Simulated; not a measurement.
# Single-point calculation of TiC

- system: TiC (2 atoms in the cell)
- method: DFT r2SCAN, scalar-relativistic, plane waves, PAW, no spin polarisation

The structure derives from an entry of the Crystallography Open Database. It belongs to a series of runs on one base structure; here: all C atoms moved +0.375 Å, as atom 2 along Cartesian [0 0 1]. Figures and captions count atoms from 1; the log counts them from 0 in places.

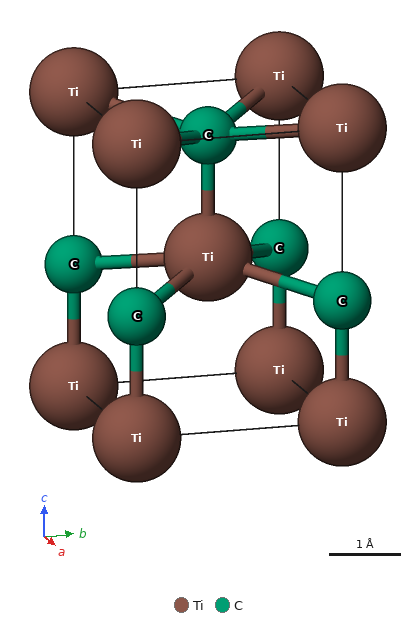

The structure (ball-and-stick view of the cell 2 times as large as that of the calculation, set on its symmetry axes, seen slightly off an axis). An atom can appear more than once, as a periodic image. Near neighbours in the periodic cell (some may lie outside the picture): Ti has 5 C at 1.79 to 2.20 Å; C has 5 Ti at 1.79 to 2.20 Å.

### The input
```yaml
crystal:
  lattice:
    - [0.0, 2.164, 2.164]
    - [2.164, 0.0, 2.164]
    - [2.164, 2.164, 0.0]
  atoms:
    - { symbol: Ti, position: [0.0, 0.0, 0.0] }
    - { symbol: C, position: [0.5866451017, 0.5866451017, 0.4133548983] }
basis:
  ecutwfc: 500
kpoints:
  mp_grid: { grid: [24, 24, 24] }
hamiltonian:
  xc: r2scan
scf:
  occupations: { method: gaussian, width: 0.15 }
output:
  forces: true
  stress: true
  eigenvalues: true
  write_density: true
  write_potential: true
  elf: true
  volumetric_format: npy
```

Launch command:
```bash
dft run input.yaml --threads 1 --pin off --max-ram 2560MiB --backend cpu --events-out ev --progress --plain --runs-dir out
```

### What the program printed
```
Engine: dft, x86_64-unknown-linux-gnu
Pseudopotentials: kind: paw
Pseudopotential: Ti, paw, valence charge 12, recommended cutoff 500 eV (meta_gga), Ti.paw
Pseudopotential: C, paw, valence charge 4, recommended cutoff 500 eV (meta_gga), C.paw
Functional definition: r2SCAN
  parameter k0 = 0.174
  parameter k1 = 0.065
  parameter a1 = 4.9479
  exchange = r2scan_x(k0 = k0, k1 = k1, a1 = a1)
  correlation = r2scan_c
Crystal: 2 atoms, lattice volume = 20.268 Å³
Basis set: ecut = 500 eV, 531 PW (Γ), exchange–correlation on 96×96×96 points (64 copies of the dense FFT grid, shifted against one another)
Bands: 12, of which v1, the nominal top of the filled ones, is band 8 counted from 1 (7 counted from 0)
Symmetry: 8 space group operations
Space group: I4mm (ITA 107), of the structure as read, at distance tolerance 2.7e-5 Å
k-points: 1063 of 13824 (time reversal used)
Non-local potential: Ti, projectors of the file, l = 0: 3, l = 1: 2, l = 2: 3, l = 3: 1
Non-local potential: C, projectors of the file, l = 0: 2, l = 1: 2, l = 2: 1
PAW form: soft (Blöchl's): semilocal exchange-correlation on the pseudo side does not see the compensation charge
PAW frozen core: Ti, regenerated for the run's functional (the file was generated under x = pbe(κ = 0.804, μ = 0.2195149727645171), c = pbe(β = 0.06672455060314922))
PAW frozen core: C, regenerated for the run's functional (the file was generated under x = pbe(κ = 0.804, μ = 0.2195149727645171), c = pbe(β = 0.06672455060314922))
PAW one-centre angular grid: Ti, 590 points (default); XC on 160 Gauss nodes
PAW one-centre angular grid: C, 302 points (default); XC on 239 of its mesh's 2573 points in the sphere
Initial density: superposition of atomic densities (neutral atoms: chi_scale 0, normalization atom), corrected by the library's trained network
Initial wavefunctions: pseudopotential atomic-orbital guess
Functional: x = r2scan, c = r2scan; τ floored in thin density (d = 2e-4 eV/Å³)
SCF iter   1: F=—  HF=-2757.203035 eV  |F-HF|=—  |Δ(HF+E_count)|=         —  Δρ=1.92e-2  dr2=7.77e-2  dr2_τ=1.84e-1  ethr=1.77e-3  ⟨swp⟩=4.6  Hψ=67090  notcnv=0
preconditioner: auto → none  [metal: Δε(μ)=0.006 eV  Ē_g=8.786 eV  σ=0.150 eV  W_gap=0.02  n_scr=8 (ndim 8)  ℏωp=23.3 eV  f_vac=0.000  D(μ)=0.12/eV (n_scr^D=0)  sad-step TF]
SCF iter   2: F=—  HF=-2757.259423 eV  |F-HF|=—  |Δ(HF+E_count)|=   5.64e-2  Δρ=6.65e-3  dr2=4.35e-3  dr2_τ=1.56e-3  ethr=4.85e-4  ⟨swp⟩=2.0  Hψ=29788  notcnv=0
SCF iter   3: F=—  HF=-2757.260920 eV  |F-HF|=—  |Δ(HF+E_count)|=   1.50e-3  Δρ=3.07e-3  dr2=7.37e-4  dr2_τ=7.77e-5  ethr=2.72e-5  ⟨swp⟩=2.5  Hψ=16722  notcnv=0
SCF iter   4: F=—  HF=-2757.261504 eV  |F-HF|=—  |Δ(HF+E_count)|=   5.84e-4  Δρ=7.58e-4  dr2=9.44e-5  dr2_τ=6.54e-6  ethr=4.61e-6  ⟨swp⟩=2.9  Hψ=20592  notcnv=0
SCF iter   5: F=—  HF=-2757.261515 eV  |F-HF|=—  |Δ(HF+E_count)|=   1.14e-5  Δρ=1.09e-4  dr2=1.31e-6  dr2_τ=1.60e-7  ethr=5.90e-7  ⟨swp⟩=2.0  Hψ=17008  notcnv=0
SCF iter   6: F=-2757.261517 eV  HF=-2757.261517 eV  |F-HF|=1.75e-8  |Δ(HF+E_count)|=   1.52e-6  Δρ=1.50e-5  dr2=1.76e-8  dr2_τ=2.42e-9  ethr=6.25e-10  ⟨swp⟩=9.5  Hψ=88577  notcnv=0
SCF 1 converged in 6 iterations: F = -2757.261517 eV  dr2 = 1.76e-8
  Residual-converged pass: ⟨swp⟩=1.0  Hψ=17010  notcnv=0  max |occ|·‖R‖ = 7.1e-9 eV (tolerance 1.0e-8 eV)  dr2=1.76e-8  dr2_τ=2.42e-9  dr2_onsite=6.62e-9  max |Δocc| = 1.2e-10
  greatest PAW one-centre occupation: 1.002 electrons in one spin orbital (limit 2), on the Ti atom at site 0 (counted from 0), in its partial waves of l = 1
```

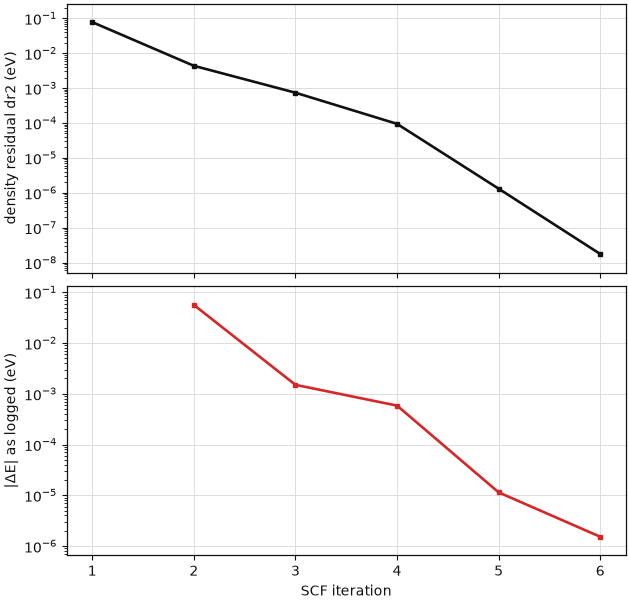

Convergence of the self-consistent field: density residual dr2 and size of the energy change against the SCF iteration. The residual falls at every step.

```
SCF converged after 6 iterations
Free energy (F): -2757.261517 eV
Harris-Foulkes:  -2757.261517 eV  (|F-HF|=1.75e-8)
Internal energy: -2757.260153 eV  (E = F + TS)
E sigma→0 (E₀):  -2757.260835 eV
Entropy (-TS):   -0.001364 eV (-0.682 meV/atom)
Fermi energy:    14.587213 eV
--- Per-component energies (eV) ---
  E_band       = -124.776757
  E_kinetic    = 367.009334
  E_local      = -796.819399  (includes V_loc(G=0)·N_el)
  E_nonlocal   = 32.245455
  E_hartree    = 323.998371
  E_xc         = -143.039933
  E_vxc        = -201.842634  (∫ρ·V_xc dr)
  E_paw        = -1157.019951  (= ΣΔE_a)
  E_vpaw       = -185.939282  (= ΣTr[D̂ρ^β])
  E_aug_tail   = 0.000095  (compensation charges beyond the density's cutoff)
  E_vtau       = 12.572334  (kinetic-family band-sum trace: ∫τ·v_τ [+ j·A + Jᵃ·Aᵃ] dr)
  E_ewald      = -1383.355894
  E_core_change = -0.278231  (= ΣΔE_core)
  E_smearing   = -0.001364  (= −TS)
  E_closure    = 0.000000  (closes the sum)
  Σ components = -2757.261517   (vs F -2757.261517, Δ=0.00e0)
--- Forces (eV/Å), atoms counted from 1 ---
  atom   1  Ti     0.00000000     0.00000000     4.93857014
  atom   2  C      0.00000000     0.00000000    -4.93887902
  max |Σ_I F_I| component: 3.09e-4 eV/Å
--- Stress (GPa, compression-positive) ---
        1.738342       0.000000       0.000000
        0.000000       1.738342       0.000000
        0.000000       0.000000      52.537205
  P = ⅓ Tr σ = 18.6713 GPa (186.713 kbar)
--- Band table (eV; the first three rows and the last of 1063) ---
  k-point 0: bands = ["-44.0762", "-19.1314", "-19.0624", "-19.0624", "1.7116", "13.6528", "13.7108", "13.7108", "15.7584", "16.6560", "18.8609", "18.8609"]
  k-point 1: bands = ["-44.0748", "-19.1359", "-19.0683", "-19.0634", "1.7522", "13.3878", "13.6861", "13.8939", "15.7618", "16.5880", "18.7472", "19.0065"]
  k-point 2: bands = ["-44.0710", "-19.1523", "-19.0825", "-19.0663", "1.8728", "13.0302", "13.6063", "13.9999", "15.7782", "16.4534", "18.5054", "19.3770"]
  k-point 1062: bands = ["-43.9702", "-19.6317", "-19.2485", "-19.2485", "4.0617", "11.7204", "13.2859", "14.6357", "14.6357", "17.7311", "18.5935", "18.5935"]
```

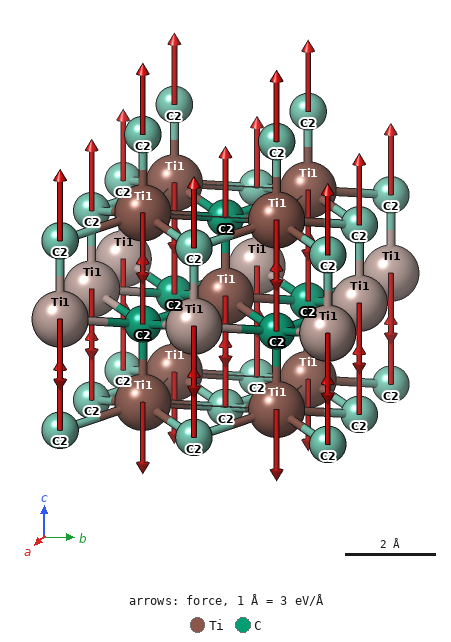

Forces on the atoms as red arrows (ball-and-stick view of the cell 2 times as large as that of the calculation, set on its symmetry axes, seen slightly off an axis; neighbours outside the cell are drawn fainter; atoms are numbered from 1 in the order of the input). The largest act on C2 (4.94 eV/Å); Ti1 (4.94 eV/Å). The geometry is not a stationary point of this energy.

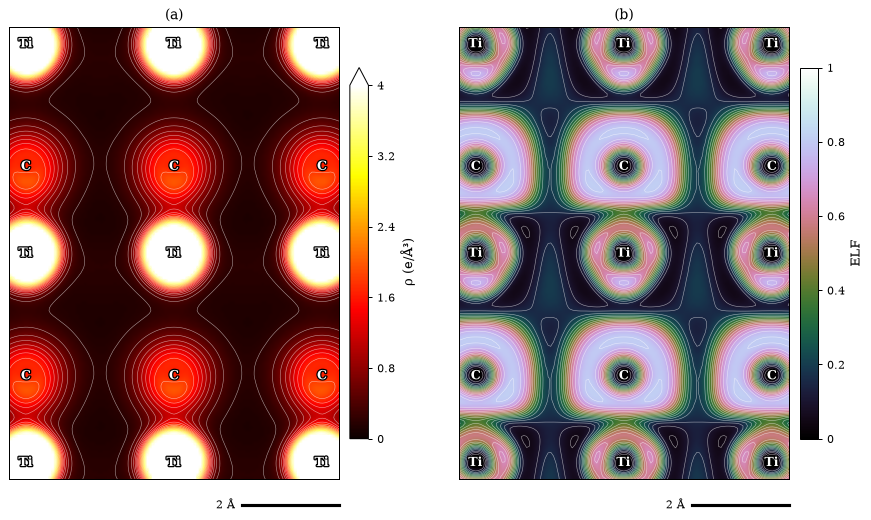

(a) valence charge density (pseudo); (b) electron localisation function on the (100) plane of the conventional cell. Atoms in the plane: Ti and C. Ti–C (1.79 Å): the density is about 1.2 e/Å³ at the midpoint; the ELF is about 0.40 at the midpoint. Away from the nuclei the density in this plane falls to 0.12 e/Å³ at its lowest. The strong features right at Ti lie inside the PAW spheres (semicore, d or f shells) and say nothing about bonding. The fields are those of the smooth PAW valence density.

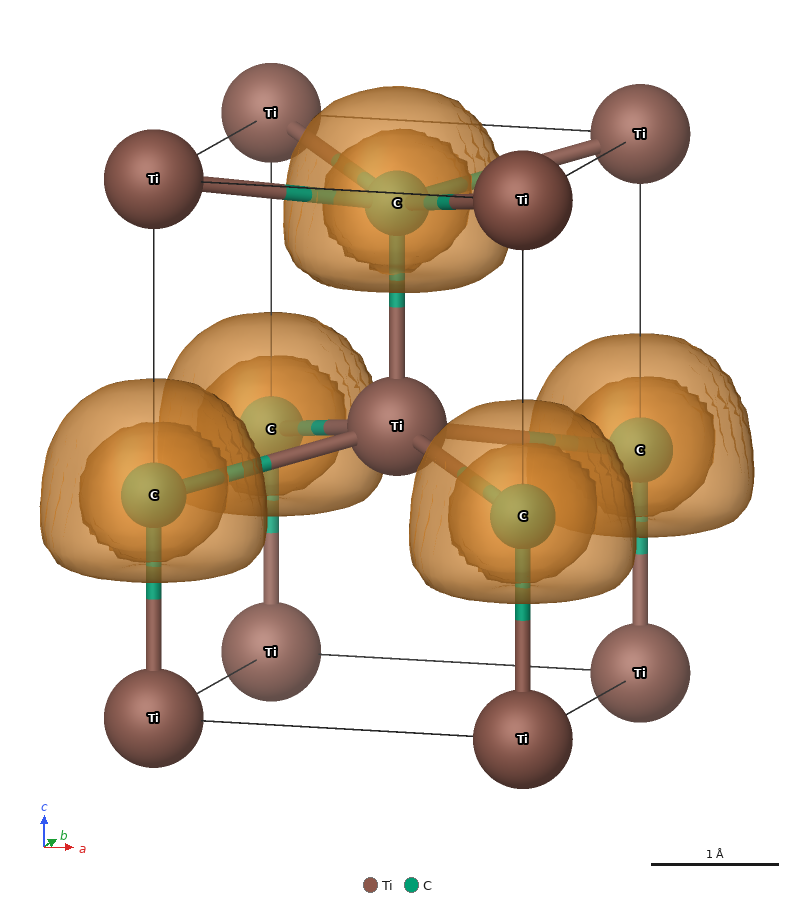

Isosurface of the electron localisation function at 0.75 (orange), seen slightly off an axis. Core shells and regions of very low density are left out. Sticks mark near contacts. The outline is the cell set on symmetry axes. Along the contacts the grid gives the following. Ti–C (1.79 Å): the ELF is about 0.40 at the midpoint.

### Summary

```csv
quantity,value
outcome,converged
space group (tolerance 0.01 Å),I4mm (107)
electrons treated,16
free energy,−2757.2615 eV
Fermi energy,14.587 eV
gap on the k-point mesh,none (metallic)
pressure,18.67 GPa
largest force (length of the vector),4.939 eV/Å
hardware,"1 thread of Intel Xeon @ 2.50GHz (Skylake/Cascade Lake), 189 GiB of memory available, shared host"
wall time,2.3 min
peak memory,0.76 GiB
```
